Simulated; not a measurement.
# InSe: random displacements, part 2 of 3

The task, for InSe: see what random moves of the atoms cost.

DFT PBEsol, scalar-relativistic, plane waves, PAW. The steps go on from the part before.

## Step 9: At rms move = 0.049 Å

The input, input.yaml:

```yaml
crystal:
  lattice:
    - [4.0444327089, -0.00242134, 0.0260611521]
    - [-2.0243132964, 3.4757551227, -0.041245059]
    - [0.1162390241, -0.1453114403, 18.0026159782]
  atoms:
    - { symbol: In, position: [-0.0057618654, 0.9962920647, 0.5772397087] }
    - { symbol: In, position: [0.0151851568, 1.0115920109, 0.421343229] }
    - { symbol: In, position: [0.348971722, 0.6725538885, 0.9257093348] }
    - { symbol: In, position: [0.3224185782, 0.672869482, 0.0776400718] }
    - { symbol: Se, position: [0.6607763074, 0.3214025148, 0.8529749008] }
    - { symbol: Se, position: [0.6697400391, 0.3339657804, 0.1468046079] }
    - { symbol: Se, position: [0.3234882378, 0.663203776, 0.6476350589] }
    - { symbol: Se, position: [0.3318484908, 0.6614538162, 0.3506530881] }
basis:
  ecutwfc: 420
kpoints:
  mp_grid: { grid: [12, 12, 2] }
hamiltonian:
  xc: pbesol
scf:
  occupations: { method: gaussian, width: 0.05 }
output:
  forces: true
  stress: true
  eigenvalues: true
  write_density: true
  write_potential: true
  elf: true
  volumetric_format: npy
```

Launch:

```console
dft run input.yaml --threads 2 --pin off --max-ram 5120MiB --backend cpu --events-out ev --progress --plain --runs-dir out
```

The program printed:

```text
Warning: RAYON_NUM_THREADS=2 ignored (pool sized by the plan → 2); use --threads N
Engine: dft, aarch64-unknown-linux-gnu
Pseudopotentials: kind: paw
Pseudopotential: In, paw, valence charge 13, recommended cutoff 420 eV (normal), In.paw
Pseudopotential: Se, paw, valence charge 16, recommended cutoff 420 eV (normal), Se.paw
Functional definition: PBEsol
  exchange = pbesol_x
  correlation = pbesol_c
Crystal: 8 atoms, lattice volume = 252.956 Å³
Basis set: ecut = 420 eV, 4969 PW (Γ), exchange–correlation on 60×54×250 points (8 copies of the dense FFT grid, shifted against one another)
Bands: 70, of which v1, the nominal top of the filled ones, is band 58 counted from 1 (57 counted from 0)
Symmetry: 1 space group operations
Space group: P1 (ITA 1), of the structure as read, at distance tolerance 6.3e-5 Å
k-points: 148 of 288 (time reversal used)
Non-local potential: In, projectors of the file, l = 0: 2, l = 1: 2, l = 2: 2, l = 3: 2
Non-local potential: Se, projectors of the file, l = 0: 2, l = 1: 2, l = 2: 3, l = 3: 1
PAW form: soft (Blöchl's): semilocal exchange-correlation on the pseudo side does not see the compensation charge
PAW frozen core: In, regenerated for the run's functional, and the local potential with it (the file was generated under x = pbe(κ = 0.804, μ = 0.2195149727645171), c = pbe(β = 0.06672455060314922))
PAW frozen core: Se, regenerated for the run's functional, and the local potential with it (the file was generated under x = pbe(κ = 0.804, μ = 0.2195149727645171), c = pbe(β = 0.06672455060314922))
PAW one-centre angular grid: In, 590 points (default); XC on 64 Gauss nodes
PAW one-centre angular grid: Se, 590 points (default); XC on 64 Gauss nodes
Initial density: superposition of atomic densities (neutral atoms: chi_scale 0, normalization atom), corrected by the library's trained network
Initial wavefunctions: pseudopotential atomic-orbital guess
Functional: x = pbesol(κ = 0.804, μ = 0.12345679012345678), c = pbesol(β = 0.046)
SCF iter   1: F=—  HF=-43802.237656 eV  |F-HF|=—  |Δ(HF+E_count)|=         —  Δρ=4.21e-3  dr2=8.39e-2  ethr=1.77e-3  ⟨swp⟩=6.0  Hψ=40947  notcnv=0  defer=15
preconditioner: auto → Resta (q_TF=auto, 2.396 Å⁻¹)  ε∞=3.2  [insulator: Δε(μ)=0.710 eV  Ē_g=13.804 eV  σ=0.050 eV  W_gap=1.00  n_scr=66 (ndim 8)  ℏωp=20.4 eV  f_vac=0.158  D(μ)=0.00/eV (n_scr^D=0)  ε∞_Penn≈3.2]
SCF iter   2: F=—  HF=-43802.217983 eV  |F-HF|=—  |Δ(HF+E_count)|=   1.97e-2  Δρ=1.45e-3  dr2=6.04e-3  ethr=7.23e-5  ⟨swp⟩=2.7  Hψ=16949  notcnv=0  defer=1116
SCF iter   3: F=—  HF=-43802.217218 eV  |F-HF|=—  |Δ(HF+E_count)|=   7.66e-4  Δρ=6.37e-4  dr2=1.34e-3  ethr=5.21e-6  ⟨swp⟩=2.0  Hψ=14644  notcnv=0  defer=1116
SCF iter   4: F=—  HF=-43802.217353 eV  |F-HF|=—  |Δ(HF+E_count)|=   1.35e-4  Δρ=1.92e-4  dr2=2.14e-4  ethr=1.15e-6  ⟨swp⟩=2.0  Hψ=11441  notcnv=0  defer=1116
SCF iter   5: F=—  HF=-43802.217435 eV  |F-HF|=—  |Δ(HF+E_count)|=   8.23e-5  Δρ=1.10e-4  dr2=2.97e-4  ethr=1.84e-7  ⟨swp⟩=2.0  Hψ=11691  notcnv=0  defer=1116
SCF iter   6: F=—  HF=-43802.217415 eV  |F-HF|=—  |Δ(HF+E_count)|=   2.05e-5  Δρ=4.03e-5  dr2=5.79e-6  ethr=1.84e-7  ⟨swp⟩=1.9  Hψ=10487  notcnv=0  defer=1116
SCF iter   7: F=—  HF=-43802.217403 eV  |F-HF|=—  |Δ(HF+E_count)|=   1.12e-5  Δρ=9.67e-6  dr2=3.41e-7  ethr=4.99e-9  ⟨swp⟩=2.0  Hψ=11721  notcnv=0  defer=1116
SCF iter   8: F=-43802.217404 eV  HF=-43802.217404 eV  |F-HF|=3.72e-8  |Δ(HF+E_count)|=   3.50e-7  Δρ=3.88e-6  dr2=6.39e-8  ethr=8.62e-11  ⟨swp⟩=13.7  Hψ=80178  notcnv=0
SCF 1 converged in 8 iterations: F = -43802.217404 eV  dr2 = 6.39e-8
  Residual-converged pass: ⟨swp⟩=1.0  Hψ=10952  notcnv=0  max |occ|·‖R‖ = 7.0e-9 eV (tolerance 1.0e-8 eV)  dr2=6.39e-8  dr2_onsite=1.99e-8  max |Δocc| = 2.5e-34
SCF converged after 8 iterations
Free energy (F): -43802.217404 eV
Harris-Foulkes:  -43802.217404 eV  (|F-HF|=3.72e-8)
Internal energy: -43802.217404 eV  (E = F + TS)
E sigma→0 (E₀):  -43802.217404 eV
Fermi energy:    6.270347 eV
--- Per-component energies (eV) ---
  E_band       = -1947.905314
  E_kinetic    = 1445.109630
  E_local      = -16872.500891  (includes V_loc(G=0)·N_el)
  E_nonlocal   = -896.939161
  E_hartree    = 7753.172116
  E_xc         = -1265.003296
  E_vxc        = -788.881287  (∫ρ·V_xc dr)
  E_paw        = -23808.204995  (= ΣΔE_a)
  E_vpaw       = -341.045710  (= ΣTr[D̂ρ^β])
  E_aug_tail   = -0.002298  (compensation charges beyond the density's cutoff)
  E_ewald      = -10162.825921
  E_core_change = 4.977412  (= ΣΔE_core)
  E_smearing   = -0.000000  (= −TS)
  E_closure    = -0.000000  (closes the sum)
  Σ components = -43802.217404   (vs F -43802.217404, Δ=0.00e0)
--- Forces (eV/Å), atoms counted from 1 ---
  atom   1  In    -0.00637594    -0.12304827    -0.12986280
  atom   2  In    -0.20993390    -0.23630925     0.12902275
  atom   3  In    -0.23630719    -0.21187663    -0.46030126
  atom   4  In     0.37072772    -0.21429313     0.03753930
  atom   5  Se     0.25465451     0.19263185     0.20722188
  atom   6  Se    -0.38938989     0.23335551     0.21587528
  atom   7  Se     0.00175647     0.16677875     0.01221900
  atom   8  Se     0.21486651     0.19276440    -0.01162398
  max |Σ_I F_I| component: 9.02e-5 eV/Å
--- Stress (GPa, compression-positive) ---
       -1.159166      -0.008806      -0.744259
       -0.008806       0.009887       0.124686
       -0.744259       0.124686      -0.167284
  P = ⅓ Tr σ = -0.4389 GPa (-4.389 kbar)
--- Band table (eV; the first three rows and the last of 148) ---
  k-point 0: bands = ["-41.3591", "-41.3585", "-41.3271", "-41.3153", "-41.3068", "-41.2897", "-41.2896", "-41.2857", "-41.2848", "-41.2576", "-41.2573", "-41.2573", "-41.2487", "-41.2455", "-41.2407", "-41.2085", "-41.2081", "-41.1864", "-41.1763", "-41.1705", "-8.6197", "-8.5147", "-8.4228", "-8.4114", "-8.3411", "-8.3311", "-8.3304", "-8.3146", "-8.2601", "-8.2564", "-8.2398", "-8.2378", "-8.2364", "-8.2294", "-8.0762", "-8.0747", "-8.0699", "-8.0673", "-8.0545", "-8.0433", "-7.2048", "-7.1237", "-7.0099", "-6.9143", "-0.0648", "0.1326", "2.1589", "2.6355", "4.7383", "4.8654", "4.9044", "4.9500", "4.9530", "4.9700", "5.0303", "5.0584", "5.1838", "5.9099", "6.6308", "7.4589", "8.1404", "8.2089", "10.2591", "10.3675", "10.4933", "10.5714", "11.5825", "11.6443", "11.6549", "11.7826"]
  k-point 1: bands = ["-41.3591", "-41.3585", "-41.3272", "-41.3153", "-41.3068", "-41.2897", "-41.2896", "-41.2857", "-41.2848", "-41.2576", "-41.2573", "-41.2573", "-41.2487", "-41.2455", "-41.2407", "-41.2085", "-41.2081", "-41.1864", "-41.1763", "-41.1705", "-8.6197", "-8.5147", "-8.4228", "-8.4114", "-8.3411", "-8.3311", "-8.3304", "-8.3146", "-8.2601", "-8.2564", "-8.2398", "-8.2378", "-8.2364", "-8.2294", "-8.0761", "-8.0747", "-8.0699", "-8.0673", "-8.0545", "-8.0434", "-7.1954", "-7.1428", "-6.9920", "-6.9226", "-0.0333", "0.0922", "2.3615", "2.4063", "4.7385", "4.8675", "4.9286", "4.9546", "4.9837", "5.0235", "5.0572", "5.1774", "5.3244", "5.3511", "7.1142", "7.1498", "8.1581", "8.2072", "10.2605", "10.3660", "10.4954", "10.5686", "11.5908", "11.6459", "11.6478", "11.7905"]
  k-point 2: bands = ["-41.3591", "-41.3585", "-41.3272", "-41.3153", "-41.3068", "-41.2897", "-41.2896", "-41.2857", "-41.2848", "-41.2576", "-41.2573", "-41.2573", "-41.2487", "-41.2455", "-41.2406", "-41.2085", "-41.2081", "-41.1864", "-41.1763", "-41.1705", "-8.6195", "-8.5156", "-8.4538", "-8.4087", "-8.3674", "-8.3344", "-8.3301", "-8.3151", "-8.2929", "-8.2548", "-8.2504", "-8.2388", "-8.2362", "-8.2269", "-8.0963", "-8.0950", "-8.0702", "-8.0671", "-8.0223", "-8.0143", "-7.1302", "-7.0499", "-6.9394", "-6.8460", "-0.0244", "0.1640", "2.1667", "2.5668", "4.3207", "4.4579", "4.5343", "4.6722", "4.8128", "4.8663", "4.9502", "5.0423", "5.1211", "5.8857", "7.1101", "7.7498", "8.5219", "8.5823", "10.0835", "10.1663", "10.3443", "10.4641", "11.3809", "11.5067", "11.7365", "11.7749"]
  k-point 147: bands = ["-41.3589", "-41.3584", "-41.3271", "-41.3153", "-41.3067", "-41.2896", "-41.2894", "-41.2856", "-41.2847", "-41.2576", "-41.2574", "-41.2573", "-41.2487", "-41.2453", "-41.2405", "-41.2084", "-41.2080", "-41.1865", "-41.1763", "-41.1704", "-8.7235", "-8.6581", "-8.5633", "-8.5617", "-8.5432", "-8.4498", "-8.4113", "-8.3275", "-8.3261", "-8.2654", "-8.2563", "-8.1825", "-8.1739", "-8.1586", "-8.1337", "-8.1334", "-8.0762", "-8.0748", "-7.9083", "-7.9005", "-6.0960", "-5.9997", "-5.9193", "-5.8581", "-0.1895", "-0.1841", "0.5507", "0.6412", "2.8010", "2.9240", "3.7622", "3.8181", "3.8550", "3.9003", "4.0874", "4.1802", "4.5011", "4.5681", "7.4527", "7.6016", "7.8529", "7.9704", "9.4894", "9.6554", "9.9426", "9.9737", "10.6915", "10.7721", "12.5519", "12.6948"]
```

It took 2.5 min on 2 threads of Arm Neoverse V2, shared host; peak memory 1.7 GiB.

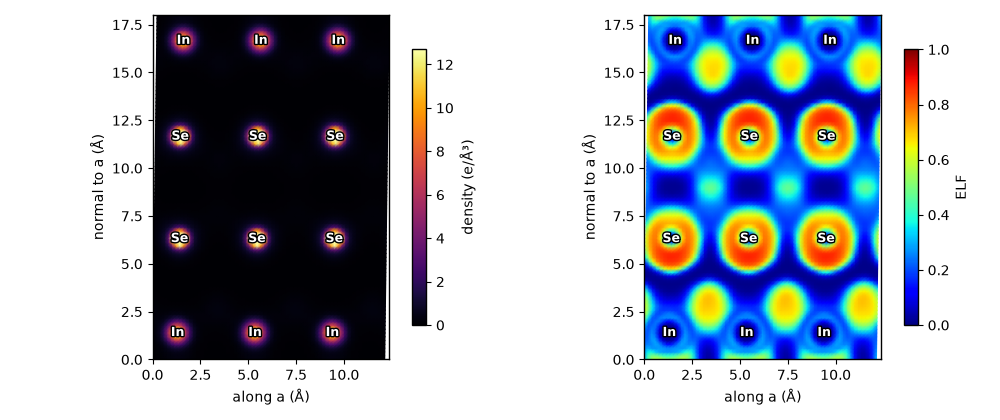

Density (left) and ELF (right) in a lattice plane of the grid's cell (edges 4.04 and 18.00 Å, at 0.661 of the third edge), which holds In and Se. Only atoms in the plane are labelled; the density scale stops at 12.69 e/Å³. Both are smooth fields of the valence electrons: close to the nuclei they are not physical.

The highest ELF values outside the cores: 0.88 beside Se, off the lines to its neighbours, 0.9 Å from Se; 0.80 in the shell around Se, 0.8 Å from Se; 0.80 on the Se–In line, 0.9 Å from Se.

(Part 2 of 3 ends here.)
